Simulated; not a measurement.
# Magnetic state of Ti2FeS4 (Heideite) from several starts, part 2 of 4

Aim: find out whether Ti2FeS4 (Heideite) carries moments, and which collinear order costs least.

Plane-wave spin-polarised DFT; first run at PBEsol with U = 4.5 eV on Fe d and U = 3 eV on Ti d; each input names its own settings.

So far, largest site moment (μB): step 2 (start 1: ferro +++) 3.48.

The database entry behind the starting cell has ideal inner coordinates that were not refined, so it need not match the best structure at ambient conditions.

## Step 3: Run 2 (antiferro q=(0,1/2,0) +−+−+−)

Level of this step: PBEsol with U = 3 eV on Ti d and U = 4.5 eV on Fe d; plane-wave spin-polarised DFT, collinear, default PAW files, self-consistent single point.

Wavevectors q are in fractions of the reciprocal vectors of the first cell as typed.

Now an order with opposed moments, at the same cutoff and smearing.

The shells start from the occupation matrices of the lowest run so far, in the hope that the orders share one orbital state.

The cell is doubled to 14 atoms to hold this order.

input.yaml reads:

```yaml
crystal:
  lattice:
    - [6.6697945058, -1.7185, 0.0]
    - [13.3395890116, 3.437, 0.0]
    - [-2.6473131945, 0.0, 5.3319735418]
  atoms:
    - { symbol: Ti, position: [0.25, 0.125, 0.25], spin: 1.0 }
    - { symbol: Ti, position: [0.25, 0.625, 0.25], spin: -1.0 }
    - { symbol: Ti, position: [0.75, 0.375, 0.75], spin: 1.0 }
    - { symbol: Ti, position: [0.75, 0.875, 0.75], spin: -1.0 }
    - { symbol: Fe, position: [0.0, 0.0, 0.0], spin: 4.0 }
    - { symbol: Fe, position: [0.0, 0.5, 0.0], spin: -4.0 }
    - { symbol: S, position: [0.375, 0.1875, 0.04167] }
    - { symbol: S, position: [0.375, 0.6875, 0.04167] }
    - { symbol: S, position: [0.625, 0.3125, 0.95833] }
    - { symbol: S, position: [0.625, 0.8125, 0.95833] }
    - { symbol: S, position: [0.875, 0.4375, 0.54167] }
    - { symbol: S, position: [0.875, 0.9375, 0.54167] }
    - { symbol: S, position: [0.125, 0.0625, 0.45833] }
    - { symbol: S, position: [0.125, 0.5625, 0.45833] }
magnetization:
  spin_polarized: true
kpoints:
  mp_grid: { grid: [8, 4, 6] }
hamiltonian:
  xc: pbesol
  hubbard:
    occupation_matrices:
      a0_more:
        matrix:
          - [0.6632, 0.0159, 0.1836, 0.0393, 0.301]
          - [0.0159, 0.2447, 0.0369, 0.089, 0.0275]
          - [0.1836, 0.0369, 0.3206, 0.029, 0.0203]
          - [0.0393, 0.089, 0.029, 0.2353, 0.0615]
          - [0.301, 0.0275, 0.0203, 0.0615, 0.4034]
      a0_less:
        matrix:
          - [0.0842, -0.0223, -0.0025, -0.0253, -0.0091]
          - [-0.0223, 0.1823, 0.0065, 0.0756, -0.0026]
          - [-0.0025, 0.0065, 0.2085, 0.0024, -0.0741]
          - [-0.0253, 0.0756, 0.0024, 0.1731, -0.0008]
          - [-0.0091, -0.0026, -0.0741, -0.0008, 0.1299]
      a1_more:
        matrix:
          - [0.6632, 0.0159, -0.1836, 0.0393, -0.301]
          - [0.0159, 0.2447, -0.0369, 0.089, -0.0275]
          - [-0.1836, -0.0369, 0.3206, -0.029, 0.0203]
          - [0.0393, 0.089, -0.029, 0.2353, -0.0615]
          - [-0.301, -0.0275, 0.0203, -0.0615, 0.4034]
      a1_less:
        matrix:
          - [0.0842, -0.0223, 0.0025, -0.0253, 0.0091]
          - [-0.0223, 0.1823, -0.0065, 0.0756, 0.0026]
          - [0.0025, -0.0065, 0.2085, -0.0024, -0.0741]
          - [-0.0253, 0.0756, -0.0024, 0.1731, 0.0008]
          - [0.0091, 0.0026, -0.0741, 0.0008, 0.1299]
      a2_more:
        matrix:
          - [0.9889, 0.0019, 0.0, 0.0012, 0.0]
          - [0.0019, 0.992, 0.0, 0.0051, 0.0]
          - [0.0, 0.0, 0.9963, 0.0, -0.0004]
          - [0.0012, 0.0051, 0.0, 0.9885, 0.0]
          - [0.0, 0.0, -0.0004, 0.0, 0.9871]
      a2_less:
        matrix:
          - [0.1868, -0.0082, 0.0, -0.0563, 0.0]
          - [-0.0082, 0.1807, 0.0, -0.3171, 0.0]
          - [0.0, 0.0, 0.0447, 0.0, 0.0238]
          - [-0.0563, -0.3171, 0.0, 0.8194, 0.0]
          - [0.0, 0.0, 0.0238, 0.0, 0.1421]
    sites:
      - { site: 0, l: d, u_eff: 3.0, starting_ns: [{ spin: up, occupation_matrix: a0_more }, { spin: down, occupation_matrix: a0_less }] }
      - { site: 1, l: d, u_eff: 3.0, starting_ns: [{ spin: up, occupation_matrix: a0_less }, { spin: down, occupation_matrix: a0_more }] }
      - { site: 2, l: d, u_eff: 3.0, starting_ns: [{ spin: up, occupation_matrix: a1_more }, { spin: down, occupation_matrix: a1_less }] }
      - { site: 3, l: d, u_eff: 3.0, starting_ns: [{ spin: up, occupation_matrix: a1_less }, { spin: down, occupation_matrix: a1_more }] }
      - { site: 4, l: d, u_eff: 4.5, starting_ns: [{ spin: up, occupation_matrix: a2_more }, { spin: down, occupation_matrix: a2_less }] }
      - { site: 5, l: d, u_eff: 4.5, starting_ns: [{ spin: up, occupation_matrix: a2_less }, { spin: down, occupation_matrix: a2_more }] }
scf:
  occupations: { method: fermi_dirac, width: 0.02 }
  lower_state_search: "off"
checkpoint:
  write: ground.run
  compress: false
  write_wavefunctions: false
  write_every: 100000
```

Run with:

```bash
$ dft run input.yaml --threads 8 --pin off --max-ram 15360MiB --backend cpu --events-out ev --progress --plain --runs-dir out
```

Numbers of over 12 decimals in the logs are rounded to 6 here.

Log:

```text
[...]
Crystal: 14 atoms, lattice volume = 244.461 Å³
Basis set: ecut = 420 eV, 4729 PW (Γ), FFT grids on a1, −2a1+a2, a3
Bands: 84, of which v1, the nominal top of the filled ones, is band 64 counted from 1 (63 counted from 0)
Symmetry: 1 space group operations
[...]
k-points: 100 of 192 (time reversal used)
[...]
Starting moments: Σ|m| = 12 μB on 6 of 14 sites
Starting magnetic order: antiferromagnet; a translation exchanges its spin sublattices: spin-degenerate at every k-point
[...]
SCF iter   1: F=—  HF=-25879.671327 eV  |F-HF|=—  |Δ(HF+E_count)|=         —  Δρ=4.95e-2 (↑4.95e-2 ↓4.95e-2)  dr2=5.50e1  dr2_m=1.09e0  M=0.000 μB ∫|m|=12.533 μB  β_m=1.00  ethr=3.10e-3  ⟨swp⟩=6.0  Hψ=30342  notcnv=0  defer=437
[...]
SCF iter  38: F=-25873.861461 eV  HF=-25873.861460 eV  |F-HF|=6.14e-8  |Δ(HF+E_count)|=   4.21e-7  Δρ=4.02e-6 (↑4.02e-6 ↓4.02e-6)  dr2=3.48e-8  dr2_m=1.71e-8  M=0.000 μB ∫|m|=11.371 μB  ethr=3.54e-11  ⟨swp⟩=3.1  Hψ=21610  notcnv=0
SCF 1 converged in 38 iterations: F = -25873.861461 eV  dr2 = 3.48e-8
[...]
SCF converged after 38 iterations
Magnetization: 0.0000 μB (64.0000 up, 64.0000 down)
Absolute magnetization: 11.3547 μB (∫|ρ↑−ρ↓|, with the PAW one-centre terms)
[...]
Per-site moments (μB) at R_I (Å): [(0.727058, 1.023607), (-0.727058, 1.023607), (0.750575, 1.023607), (-0.750575, 1.023607), (3.444701, 1.024051), (-3.444701, 1.024051), (-0.00990012, 1.023607), (0.00990012, 1.023607), (-0.00169431, 1.023607), (0.00169431, 1.023607), (-0.040544, 1.023607), (0.040544, 1.023607), (0.020811, 1.023607), (-0.020811, 1.023607)]
Free energy (F): -25873.861461 eV
[...]
Internal energy: -25873.861461 eV  (E = F + TS)
E sigma→0 (E₀):  -25873.861461 eV
Fermi energy:    10.034875 eV
[...]
--- Specified on-site occupations, and those of the state reported ---
  electrons in the specified blocks: 23.2338 specified, 23.2976 found
  site 5 (l=d) ↑: largest change of an orbital's occupation 0.1426; electrons 1.3737 specified, 1.4021 found; spectral distance 0.0253
  site 4 (l=d) ↓: largest change of an orbital's occupation 0.1426; electrons 1.3737 specified, 1.4021 found; spectral distance 0.0253
[...]
and 4 further, of a largest change up to 0.0272
Occupation matrices written to <dir>
```

It took 1.8 min on 8 threads of Intel Xeon at 2.70GHz, shared host; peak memory 3.3 GiB; 14 min of CPU time.

Site moment by atom:

| atom | site moment (μB) |
| --- | --- |
| Ti1 | 0.73 |
| Ti2 | -0.73 |
| Ti3 | 0.75 |
| Ti4 | -0.75 |
| Fe5 | 3.44 |
| Fe6 | -3.44 |
| S7 | -0.01 |
| S8 | 0.01 |
| S9 | 0.00 |
| S10 | 0.00 |
| S11 | -0.04 |
| S12 | 0.04 |
| S13 | 0.02 |
| S14 | -0.02 |

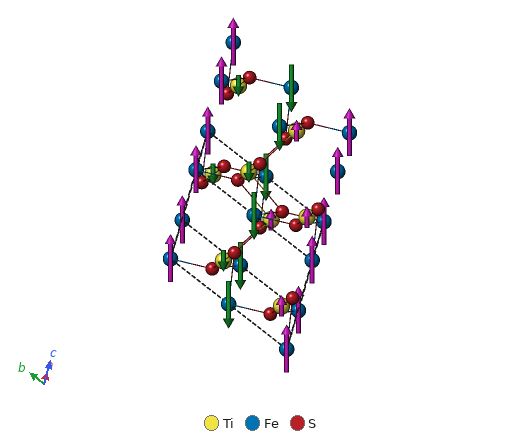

Site moment as arrows, the longest 3.44 μB. Up and down stand for the sign. Arrows give size and sign along the axis of quantisation, drawn up and down the page. Each arrow also spans its atom, so small moments look longer than they are. The two directions have two colours. Bonds to atoms that aren't drawn are left out. 1×1×2 cells are drawn. Some periodic images of atoms are drawn too.

The run ends antiferromagnetic, with moments up to 3.44 μB, 5.33 meV an atom below the first run in free energy.

## Step 4: Run 3 (antiferro q=(0,1/2,1/2) +−−++−)

A self-consistent run from these starting moments shows which magnetic state they lead to.

The shells start from the occupation matrices of the lowest run so far, in the hope that the orders share one orbital state.

This order needs a doubled cell of 14 atoms.

This run holds the same structure in another cell (c 5.953 → 6.897 Å, α 115.5 → 51.2°, β 115.5 → 59.8°).

input.yaml reads:

```yaml
crystal:
  lattice:
    - [6.6697945058, -1.7185, 0.0]
    - [13.3395890116, 3.437, 0.0]
    - [4.0224813113, 1.7185, 5.3319735418]
  atoms:
    - { symbol: Ti, position: [0.25, 0.0, 0.25], spin: 1.0 }
    - { symbol: Ti, position: [0.25, 0.5, 0.25], spin: -1.0 }
    - { symbol: Ti, position: [0.75, 0.0, 0.75], spin: -1.0 }
    - { symbol: Ti, position: [0.75, 0.5, 0.75], spin: 1.0 }
    - { symbol: Fe, position: [0.0, 0.0, 0.0], spin: 4.0 }
    - { symbol: Fe, position: [0.0, 0.5, 0.0], spin: -4.0 }
    - { symbol: S, position: [0.375, 0.166665, 0.04167] }
    - { symbol: S, position: [0.375, 0.666665, 0.04167] }
    - { symbol: S, position: [0.625, 0.833335, 0.95833] }
    - { symbol: S, position: [0.625, 0.333335, 0.95833] }
    - { symbol: S, position: [0.875, 0.166665, 0.54167] }
    - { symbol: S, position: [0.875, 0.666665, 0.54167] }
    - { symbol: S, position: [0.125, 0.833335, 0.45833] }
    - { symbol: S, position: [0.125, 0.333335, 0.45833] }
magnetization:
  spin_polarized: true
kpoints:
  mp_grid: { grid: [8, 5, 5] }
hamiltonian:
  xc: pbesol
  hubbard:
    occupation_matrices:
      a0_more:
        matrix:
          - [0.7166, 0.0152, 0.1733, 0.0616, 0.2795]
          - [0.0152, 0.2184, 0.0305, 0.0969, 0.0243]
          - [0.1733, 0.0305, 0.29, 0.0263, -0.0049]
          - [0.0616, 0.0969, 0.0263, 0.232, 0.0601]
          - [0.2795, 0.0243, -0.0049, 0.0601, 0.3256]
      a0_less:
        matrix:
          - [0.0975, -0.0241, -0.0018, -0.0309, -0.015]
          - [-0.0241, 0.2045, 0.0068, 0.0705, -0.0059]
          - [-0.0018, 0.0068, 0.2246, 0.0041, -0.0759]
          - [-0.0309, 0.0705, 0.0041, 0.1905, -0.0018]
          - [-0.015, -0.0059, -0.0759, -0.0018, 0.1494]
      a1_more:
        matrix:
          - [0.7002, -0.0032, -0.1677, 0.0743, -0.2896]
          - [-0.0032, 0.2164, -0.0215, 0.09, -0.0089]
          - [-0.1677, -0.0215, 0.3018, -0.0341, 0.0081]
          - [0.0743, 0.09, -0.0341, 0.2379, -0.073]
          - [-0.2896, -0.0089, 0.0081, -0.073, 0.3436]
      a1_less:
        matrix:
          - [0.0947, -0.0298, -0.0003, -0.0288, 0.0151]
          - [-0.0298, 0.2047, -0.0099, 0.0746, 0.0049]
          - [-0.0003, -0.0099, 0.2135, -0.0013, -0.0804]
          - [-0.0288, 0.0746, -0.0013, 0.1831, -0.0004]
          - [0.0151, 0.0049, -0.0804, -0.0004, 0.1528]
      a2_more:
        matrix:
          - [0.9876, 0.0015, 0.0001, 0.0018, -0.0004]
          - [0.0015, 0.9922, 0.0001, 0.0051, 0.0001]
          - [0.0001, 0.0001, 0.9961, -0.0004, -0.0008]
          - [0.0018, 0.0051, -0.0004, 0.9874, 0.0]
          - [-0.0004, 0.0001, -0.0008, 0.0, 0.9856]
      a2_less:
        matrix:
          - [0.2095, -0.0226, 0.0011, -0.0284, 0.0028]
          - [-0.0226, 0.1125, -0.0145, -0.2226, 0.0045]
          - [0.0011, -0.0145, 0.0491, 0.0645, 0.0195]
          - [-0.0284, -0.2226, 0.0645, 0.891, -0.0019]
          - [0.0028, 0.0045, 0.0195, -0.0019, 0.14]
    sites:
      - { site: 0, l: d, u_eff: 3.0, starting_ns: [{ spin: up, occupation_matrix: a0_more }, { spin: down, occupation_matrix: a0_less }] }
      - { site: 1, l: d, u_eff: 3.0, starting_ns: [{ spin: up, occupation_matrix: a0_less }, { spin: down, occupation_matrix: a0_more }] }
      - { site: 2, l: d, u_eff: 3.0, starting_ns: [{ spin: up, occupation_matrix: a1_less }, { spin: down, occupation_matrix: a1_more }] }
      - { site: 3, l: d, u_eff: 3.0, starting_ns: [{ spin: up, occupation_matrix: a1_more }, { spin: down, occupation_matrix: a1_less }] }
      - { site: 4, l: d, u_eff: 4.5, starting_ns: [{ spin: up, occupation_matrix: a2_more }, { spin: down, occupation_matrix: a2_less }] }
      - { site: 5, l: d, u_eff: 4.5, starting_ns: [{ spin: up, occupation_matrix: a2_less }, { spin: down, occupation_matrix: a2_more }] }
scf:
  occupations: { method: fermi_dirac, width: 0.02 }
  lower_state_search: "off"
checkpoint:
  write: ground.run
  compress: false
  write_wavefunctions: false
  write_every: 100000
```

Log:

```text
[...]
Crystal: 14 atoms, lattice volume = 244.461 Å³
Basis set: ecut = 420 eV, 4757 PW (Γ), FFT grids on a1−a3, −a1+a2−a3, a1
Bands: 84, of which v1, the nominal top of the filled ones, is band 64 counted from 1 (63 counted from 0)
Symmetry: 1 space group operations
[...]
k-points: 101 of 200 (time reversal used)
[...]
Free energy (F): -25873.886999 eV
[...]
Internal energy: -25873.886999 eV  (E = F + TS)
E sigma→0 (E₀):  -25873.886999 eV
Entropy (-TS):   -0.000000 eV (-0.000 meV/atom)
Fermi energy:    9.944311 eV
[...]
--- Specified on-site occupations, and those of the state reported ---
  electrons in the specified blocks: 23.2976 specified, 23.3140 found
[...]
and 4 further, of a largest change up to 0.0157
Occupation matrices written to <dir>
[key lines of the parts left out:]
SCF converged after 47 iterations
Magnetization: 0.0000 μB (64.0000 up, 64.0000 down)
```

Run time: 2.1 min. Hardware: 8 threads; peak memory 3.4 GiB; 16 min of CPU time.

Site moment by atom:

| atom | site moment (μB) |
| --- | --- |
| Ti1 | 0.71 |
| Ti2 | -0.71 |
| Ti3 | -0.77 |
| Ti4 | 0.77 |
| Fe5 | 3.43 |
| Fe6 | -3.43 |
| S7 | -0.01 |
| S8 | 0.01 |
| S9 | 0.00 |
| S10 | 0.00 |
| S11 | 0.03 |
| S12 | -0.03 |
| S13 | 0.02 |
| S14 | -0.02 |

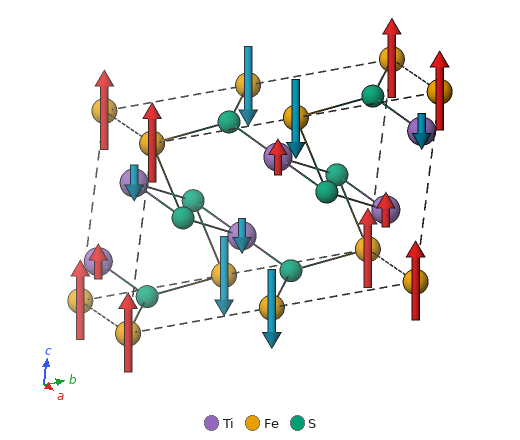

Site moment as arrows, the longest 3.43 μB. Up and down stand for the sign. Arrows give size and sign along the axis of quantisation, drawn up and down the page. Each arrow also spans its atom, so small moments look longer than they are. The two directions have two colours. Bonds to atoms that aren't drawn are left out. Some periodic images of atoms are drawn too.

The run ends antiferromagnetic, with moments up to 3.43 μB, 7.16 meV an atom below the first run in free energy.

## Step 5: Start 4: antiferro q=(0,0,1/2) +−+−+−

To compare like with like, the orbital state of the lowest run so far is carried over.

The cell is doubled to 14 atoms to hold this order.

This run holds the same structure in another cell (b 13.775 → 6.888 Å, c 6.897 → 11.906 Å, α 51.2 → 115.5°, β 59.8 → 115.5°).

input.yaml reads:

```yaml
crystal:
  lattice:
    - [6.6697945058, -1.7185, 0.0]
    - [6.6697945058, 1.7185, 0.0]
    - [-5.294626389, 0.0, 10.6639470836]
  atoms:
    - { symbol: Ti, position: [0.25, 0.25, 0.125], spin: 1.0 }
    - { symbol: Ti, position: [0.25, 0.25, 0.625], spin: -1.0 }
    - { symbol: Ti, position: [0.75, 0.75, 0.375], spin: 1.0 }
    - { symbol: Ti, position: [0.75, 0.75, 0.875], spin: -1.0 }
    - { symbol: Fe, position: [0.0, 0.0, 0.0], spin: 4.0 }
    - { symbol: Fe, position: [0.0, 0.0, 0.5], spin: -4.0 }
    - { symbol: S, position: [0.375, 0.375, 0.020835] }
    - { symbol: S, position: [0.375, 0.375, 0.520835] }
    - { symbol: S, position: [0.625, 0.625, 0.479165] }
    - { symbol: S, position: [0.625, 0.625, 0.979165] }
    - { symbol: S, position: [0.875, 0.875, 0.270835] }
    - { symbol: S, position: [0.875, 0.875, 0.770835] }
    - { symbol: S, position: [0.125, 0.125, 0.229165] }
    - { symbol: S, position: [0.125, 0.125, 0.729165] }
magnetization:
  spin_polarized: true
kpoints:
  mp_grid: { grid: [8, 8, 3] }
hamiltonian:
  xc: pbesol
  hubbard:
    occupation_matrices:
      a0_more:
        matrix:
          - [0.6004, -0.0188, 0.1873, 0.0727, 0.3196]
          - [-0.0188, 0.2201, 0.0226, 0.0958, 0.0128]
          - [0.1873, 0.0226, 0.315, 0.0493, 0.0422]
          - [0.0727, 0.0958, 0.0493, 0.2251, 0.0689]
          - [0.3196, 0.0128, 0.0422, 0.0689, 0.4115]
      a0_less:
        matrix:
          - [0.1011, -0.0245, -0.0033, -0.0326, -0.0163]
          - [-0.0245, 0.2053, 0.0085, 0.0699, -0.0052]
          - [-0.0033, 0.0085, 0.2259, -0.0048, -0.0788]
          - [-0.0326, 0.0699, -0.0048, 0.1936, 0.0092]
          - [-0.0163, -0.0052, -0.0788, 0.0092, 0.1481]
      a1_more:
        matrix:
          - [0.7353, 0.0019, -0.1552, 0.0866, -0.2712]
          - [0.0019, 0.2159, -0.0256, 0.0871, -0.0055]
          - [-0.1552, -0.0256, 0.2869, -0.0352, -0.0152]
          - [0.0866, 0.0871, -0.0352, 0.2527, -0.0715]
          - [-0.2712, -0.0055, -0.0152, -0.0715, 0.3246]
      a1_less:
        matrix:
          - [0.0912, -0.0312, 0.0044, -0.0253, 0.0103]
          - [-0.0312, 0.2058, -0.0038, 0.0767, 0.0007]
          - [0.0044, -0.0038, 0.2139, 0.0023, -0.0762]
          - [-0.0253, 0.0767, 0.0023, 0.1782, 0.0006]
          - [0.0103, 0.0007, -0.0762, 0.0006, 0.1463]
      a2_more:
        matrix:
          - [0.9876, 0.002, 0.0001, 0.0013, -0.0002]
          - [0.002, 0.9918, 0.0, 0.0049, 0.0]
          - [0.0001, 0.0, 0.996, 0.0, -0.0009]
          - [0.0013, 0.0049, 0.0, 0.9872, -0.0001]
          - [-0.0002, 0.0, -0.0009, -0.0001, 0.9851]
      a2_less:
        matrix:
          - [0.2115, -0.0391, -0.0016, -0.0252, 0.0027]
          - [-0.0391, 0.0872, 0.0008, -0.1399, 0.0016]
          - [-0.0016, 0.0008, 0.0429, -0.0029, 0.016]
          - [-0.0252, -0.1399, -0.0029, 0.9352, 0.0019]
          - [0.0027, 0.0016, 0.016, 0.0019, 0.1356]
    sites:
      - { site: 0, l: d, u_eff: 3.0, starting_ns: [{ spin: up, occupation_matrix: a0_more }, { spin: down, occupation_matrix: a0_less }] }
      - { site: 1, l: d, u_eff: 3.0, starting_ns: [{ spin: up, occupation_matrix: a0_less }, { spin: down, occupation_matrix: a0_more }] }
      - { site: 2, l: d, u_eff: 3.0, starting_ns: [{ spin: up, occupation_matrix: a1_more }, { spin: down, occupation_matrix: a1_less }] }
      - { site: 3, l: d, u_eff: 3.0, starting_ns: [{ spin: up, occupation_matrix: a1_less }, { spin: down, occupation_matrix: a1_more }] }
      - { site: 4, l: d, u_eff: 4.5, starting_ns: [{ spin: up, occupation_matrix: a2_more }, { spin: down, occupation_matrix: a2_less }] }
      - { site: 5, l: d, u_eff: 4.5, starting_ns: [{ spin: up, occupation_matrix: a2_less }, { spin: down, occupation_matrix: a2_more }] }
scf:
  occupations: { method: fermi_dirac, width: 0.02 }
  lower_state_search: "off"
checkpoint:
  write: ground.run
  compress: false
  write_wavefunctions: false
  write_every: 100000
```

Log:

```text
Warning: crystal.symmetry: narrowed to the stabiliser of the occupation matrices — unitary ops 2 → 1, anti-unitary 2 → 1; lowered by the specified shells (site 0, l: d), (site 1, l: d), (site 2, l: d), (site 3, l: d), (site 4, l: d), (site 5, l: d); largest admitted image defect 4.4e-16, smallest excluded 6.4e-1 — at a splitting's scale: the group the occupation matrices' own texture admits
[...]
Free energy (F): -25873.919155 eV
[...]
Internal energy: -25873.919155 eV  (E = F + TS)
E sigma→0 (E₀):  -25873.919155 eV
Fermi energy:    10.038865 eV
[...]
--- Specified on-site occupations, and those of the state reported ---
  electrons in the specified blocks: 23.3140 specified, 23.3130 found
[...]
and 4 further, of a largest change up to 0.0206
Occupation matrices written to <dir>
[key lines of the parts left out:]
SCF converged after 47 iterations
Magnetization: 0.0000 μB (64.0000 up, 64.0000 down)
```

It took 2.2 min on 8 threads; peak memory 3.4 GiB.

The run ends antiferromagnetic, with moments up to 3.44 μB, 9.45 meV an atom below the first run in free energy.

[end of part 2 of 4]

[Logs and program files are shortened in this print: banners, set-up blocks, solver, clock and traceback lines can be left out without a mark of their own.]

[Logs are printed without paths, hosts, clocks, repeated set-up lines and the standing remarks that a program may print on its own settings, such as how far it seeks lower states.]

[Hosts, paths, dates, database ids (printed as entryN), source tags and the programs' standing remarks are cut or masked in the printed files.]

[Where a cell is said to come from a database of computed structures, the database is the Materials Project.]
